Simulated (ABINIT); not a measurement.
# A GW chain in ABINIT: SnS2 (Berndtite-2T), part 3 of 3

Wanted: ground state, empty states, screening and self-energy for SnS2 (Berndtite-2T).

ABINIT 10.8.3; PBE and many-body steps on it, plane waves. Known limits of the many-body steps: not at the basis limit; screening head approximate; coarse k mesh.

So far. Step 4 (Empty states on the mesh, 3×3×2 mesh, 168 bands): On this mesh the gap is 1.900 eV. The earlier step found 1.459 eV, so this mesh misses an edge. Step 5 (Screening, 3×3×2 mesh, 154 bands, screening to 119.7 eV): Local fields lower ε∞ by 15 %. On a Γ-centred mesh this coarse the value itself is usually too large, while a short band sum pulls it down.

The database entry behind the starting cell differs from later determinations by our own check (c about 0.5 % short), so it need not match the best structure at ambient conditions.

### Step 6. Self-energy, 3×3×2 mesh, 154 bands, screening to 119.7 eV

The self-energy is evaluated for the states that the input lists, and the levels follow from it, in one-shot runs by the linearised quasiparticle equation.

This step: G0W0 on PBE with spin-orbit coupling, plane waves, norm-conserving pseudopotentials.

run.abi reads:

```
acell 3*1.0 Angstrom
rprim 
  3.639000000016 -0.000000000004 0.000000000000
  -1.819500000005 3.151466444388 0.000000000000
  0.000000000000 0.000000000000 5.868000000000
ntypat 2
znucl 50 16
natom 3
typat 1 2 2
xred 
  0.000000000000 0.000000000000 0.000000000000
  0.333333333333 0.666666666667 0.250000000000
  0.666666666667 0.333333333333 0.750000000000
pp_dirpath "pseudos"
pseudos "Sn.upf, S.upf"
ecut 38
nspinor 2
ngkpt 3 3 2
nshiftk 1
shiftk 0 0 0
kptopt 1
chksymbreak 0
istwfk *1
occopt 1
irdwfk 1
optdriver 4
nband 154
gwcalctyp 0
ecutsigx 38
symsigma 0
nkptgw 2
kptgw 
  0.0000000000 0.0000000000 0.0000000000
  0.3333333333 0.0000000000 0.5000000000
bdgw 
  31 38
  31 38
ecuteps 4.4
irdscr 1
ppmodel 1
indata_prefix "in"
outdata_prefix "out"
tmpdata_prefix "tmp"
```

The run is started by

```sh
$ OMP_NUM_THREADS=1 mpirun -n 4 abinit run.abi > log
```

Numbers of over 12 decimals in the logs are rounded to 6 here.

The program printed:

```text
.Version 10.8.3 of ABINIT. v10.8.2 released Aug 2026.

 Symmetries : space group P-3 m 1 (#164); Bravais hP (primitive hexag.)
[... echo of the input left out ...]
== DATASET  1 ==================================================================
-   mpi_nproc: 4, omp_nthreads: 1 (-1 if OMP is not activated)

--- !DatasetInfo
iteration_state: {dtset: 1, }
dimensions: {natom: 3, nkpt: 6, mband: 154, nsppol: 1, nspinor: 2, nspden: 1, mpw: 5155, }
cutoff_energies: {ecut:  38.0, pawecutdg:  -1.0, }
electrons: {nelect:   3.40000000E+01, charge:   0.00000000E+00, occopt:   1.00000000E+00, tsmear:   1.00000000E-02, }

 SIGMA: Calculation of the GW corrections

 Based on a program developped by R.W. Godby, V. Olevano, G. Onida, and L. Reining.
 Incorporated in ABINIT by V. Olevano, G.-M. Rignanese, and M. Torrent.
.Using double precision arithmetic ; gwpc =  8

[... cell and pseudopotentials left out ...]
--------------------------------------------------------------------------------

 ==== K-mesh for the wavefunctions ====
 Number of points in the irreducible wedge :     6
[... list of points left out ...]
 Together with 12 symmetry operations and time-reversal symmetry
 yields    18 points in the full Brillouin Zone.

 ==== Q-mesh for screening function ====
 Number of points in the irreducible wedge :     6
[... list of points left out ...]
 Together with 12 symmetry operations and time-reversal symmetry
 yields    18 points in the full Brillouin Zone.

 vcoul_init : cutoff-mode = AUXILIARY_FUNCTION
 q-points for optical limit:   1
     1)      0.000010    0.000020    0.000030
 setmesh: FFT mesh size selected  =    36x   36x   64
          total number of points  =        82944

 Number of electrons calculated from density =   34.0000; Expected =   34.0000
 average of density, n =  0.074868
 r_s =    1.4719
 omega_plasma =   26.3939 [eV]

 === KS Band Gaps ===
  >>>> For spin  1
   Minimum direct gap =   1.9662 [eV], located at k-point      :   0.0000  0.0000  0.0000
   Fundamental gap    =   1.9003 [eV], Top of valence bands at :   0.0000  0.0000  0.0000
                                       Bottom of conduction at :   0.3333  0.0000  0.5000
 SIGMA fundamental parameters:
 PLASMON POLE MODEL  1
 number of plane-waves for SigmaX                 5155
 number of plane-waves for SigmaC and W            197
 number of plane-waves for wavefunctions          5155
 number of bands                                   154
 number of independent spin polarizations            1
 number of spinorial components                      2
 number of k-points in IBZ                           6
 number of q-points in IBZ                           6
 number of symmetry operations                      12
 number of k-points in BZ                           18
 number of q-points in BZ                           18
 number of frequencies for dSigma/dE                 9
 frequency step for dSigma/dE [eV]                0.25
 number of omega for Sigma on real axis              0
 max omega for Sigma on real axis  [eV]           0.00
 zcut for avoiding poles [eV]                     0.10

 EPSILON^-1 parameters (SCR file):
 dimension of the eps^-1 matrix on file            197
 dimension of the eps^-1 matrix used               197
 number of plane-waves for wavefunctions          5155
 number of bands                                   154
 number of q-points in IBZ                           6
 number of frequencies                               2
 number of real frequencies                          1
 number of imag frequencies                          1

 matrix elements of self-energy operator (all in [eV])

 Perturbative Calculation

--- !SelfEnergy_ee
iteration_state: {dtset: 1, }
kpoint     : [   0.000,    0.000,    0.000, ]
spin       : 1
KS_gap     :    1.966
QP_gap     :    2.878
Delta_QP_KS:    0.912
data: !SigmaeeData |
     Band     E0 <VxcDFT>   SigX SigC(E0)      Z dSigC/dE  Sig(E)    E-E0       E
       31   4.503 -13.669 -16.304   2.429   0.775  -0.290 -13.829  -0.160   4.343
       32   4.503 -13.669 -16.304   2.429   0.775  -0.290 -13.829  -0.160   4.343
       33   4.873 -13.522 -16.111   2.370   0.776  -0.289 -13.692  -0.170   4.702
       34   4.873 -13.522 -16.111   2.370   0.776  -0.289 -13.692  -0.170   4.702
       35   6.839 -13.102  -8.854  -3.324   0.803  -0.246 -12.361   0.741   7.581
       36   6.839 -13.102  -8.854  -3.324   0.803  -0.246 -12.361   0.741   7.581
       37   8.487 -11.010  -6.312  -3.936   0.814  -0.228 -10.390   0.620   9.108
       38   8.487 -11.010  -6.312  -3.936   0.814  -0.228 -10.390   0.620   9.108

--- !SelfEnergy_ee
iteration_state: {dtset: 1, }
kpoint     : [   0.333,    0.000,    0.500, ]
spin       : 1
KS_gap     :    2.447
QP_gap     :    3.360
Delta_QP_KS:    0.913
data: !SigmaeeData |
     Band     E0 <VxcDFT>   SigX SigC(E0)      Z dSigC/dE  Sig(E)    E-E0       E
       31   3.796 -12.739 -15.639   2.550   0.776  -0.288 -13.011  -0.272   3.524
       32   3.796 -12.739 -15.639   2.550   0.776  -0.288 -13.011  -0.272   3.524
       33   4.326 -13.382 -16.080   2.446   0.775  -0.290 -13.577  -0.195   4.131
       34   4.326 -13.382 -16.080   2.446   0.775  -0.290 -13.577  -0.195   4.131
       35   6.773 -12.867  -8.926  -3.044   0.801  -0.249 -12.149   0.718   7.491
       36   6.773 -12.867  -8.926  -3.044   0.801  -0.249 -12.149   0.718   7.491
       37   9.827 -11.059  -6.314  -3.999   0.808  -0.237 -10.456   0.602  10.429
       38   9.827 -11.059  -6.314  -3.999   0.808  -0.237 -10.456   0.602  10.429

== END DATASET(S) ==============================================================
================================================================================

 -outvars: echo values of variables after computation  --------
           etotal      0.0000000000E+00
            nband         154
             nkpt           6
          spgroup         164
 [... the other variables as echoed above ...]

 Calculation completed.
```

Run time: 60 s. Hardware: 4 MPI ranks of Arm Neoverse V1, shared host; peak memory 1.3 GiB; 4 min of CPU time.

This step gave:

| Quantity | Value |
| --- | --- |
| G0W0 gap on the points computed | 2.789 eV |
| starting gap on the mesh | 1.900 eV |
| k of the valence top | 0, 0, 0 |
| k of the conduction bottom | 0.3333, 0, 0.5 |
| Z at the valence top | 0.776 |
| Z at the conduction bottom | 0.801 |
| least direct G0W0 gap on the computed points | 2.879 eV |

The gap on the mesh goes from 1.90 eV to 2.79 eV, a correction of +0.89 eV. The start differs from the 1.46 eV found before because the two sample other k points.

Limits: finite bands, cutoff and mesh; screening head approximate; coarse k mesh. v1 is the top filled band, c1 the lowest empty one. The levels before and after the correction (eV, zero at the valence-band top of each column):

```tsv
	conduction bottom	valence top
Kohn-Sham	1.90	0.00
G0W0	2.79	0.00
```

```tsv
	level	energy (eV)
Kohn-Sham	Γ v3	-0.370
Kohn-Sham	Γ v2-v1	0.000
Kohn-Sham	Γ c1-c2	1.966
Kohn-Sham	Γ c3	3.614
Kohn-Sham	(0.333 0 0.5) v3	-1.077
Kohn-Sham	(0.333 0 0.5) v2-v1	-0.547
Kohn-Sham	(0.333 0 0.5) c1-c2	1.900
Kohn-Sham	(0.333 0 0.5) c3	4.954
G0W0	Γ v3	-0.359
G0W0	Γ v2-v1	0.000
G0W0	Γ c1-c2	2.879
G0W0	Γ c3	4.406
G0W0	(0.333 0 0.5) v3	-1.178
G0W0	(0.333 0 0.5) v2-v1	-0.571
G0W0	(0.333 0 0.5) c1-c2	2.789
G0W0	(0.333 0 0.5) c3	5.727
```

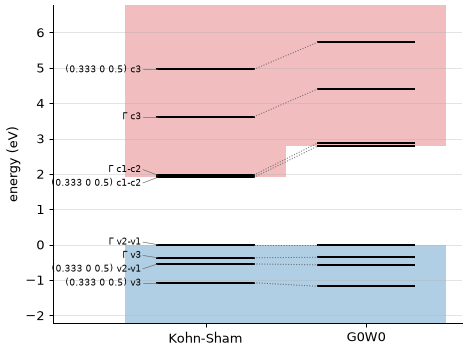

Levels before and after the correction. Shaded: valence and conduction bands.

### Step 7. Where the time went

Times are wall times on 4 MPI ranks of Arm Neoverse V1, shared host, good to a factor of about two.

```tsv
step	time	share	memory (GiB)
ground state	2.9 min	29 %	0.52
bands along the symmetry lines	2.2 min	22 %	0.59
empty states on the mesh	2.5 min	25 %	0.5
screening	80 s	13 %	1.7
self-energy	60 s	10 %	1.3
```

### Step 8. Outcome

```yaml
pbe_gap: 1.44 eV, indirect
g0w0_gap_on_the_mesh: 2.79 eV
g0w0_gap_over_the_zone_rigid_shift: 2.33 eV
gw_settings: 3×3×2 mesh, 154 bands, screening to 119.7 eV, Godby-Needs plasmon pole
known_limits: not at the basis limit; screening head approximate; coarse k mesh
```

In words: G0W0 moves the gap on the mesh from 1.90 eV to 2.79 eV (+0.89 eV), with Z of 0.78 and 0.80 at the edges. The mesh misses the band edges by 0.46 eV in all; a rigid shift gives 2.33 eV for the zone. Local fields lower the RPA ε∞ on this mesh from 14.44 to 12.27; a Γ-centred mesh this coarse tends to raise both, most where the direct gap is narrow, while a short band sum lowers them. Only 2 of the mesh's irreducible points were corrected, so a valley elsewhere could overtake. Bands and cutoff are finite, so the gap is not at the basis limit. The miss can reach some tenths of an eV and take either sign; the mesh is an error of its own. In the G0W0 run levels were corrected at 2 k points alone, so a gap called «on the mesh» is the least over those, and an edge elsewhere would be missed. A denser mesh or path gives a starting gap of 1.44 eV: the GW mesh misses a band edge, so its gaps are not the fundamental one. The 3×3×2 mesh is coarse for this cell, which bears on the long-range parts of exchange and screening. The long-wavelength limit of the screening leaves out the non-local commutator, which shifts ε∞.

[Paths, hosts, dates, memory and timing lines, banners, echoed tables and standing remarks are left out of the program output.]

[Logs are printed without paths, hosts, clocks, repeated set-up lines and the standing remarks that a program may print on its own settings, such as how far it seeks lower states.]

[Runs of the session that timed out or met a known fault of the program may be left out.]

[Hosts, paths, dates, database ids (printed as entryN), source tags and the programs' standing remarks are cut or masked in the printed files.]

[G0W0 gaps are taken among the corrected bands and points alone; a level outside them can change the order at an edge.]

[Where the unnamed code stands beside ABINIT at settings called matched, ABINIT's density can come from a denser mesh and the files from another edition; pairs whose starting gaps differed by over 0.03 eV were left out, so agreement reads better than it is.]
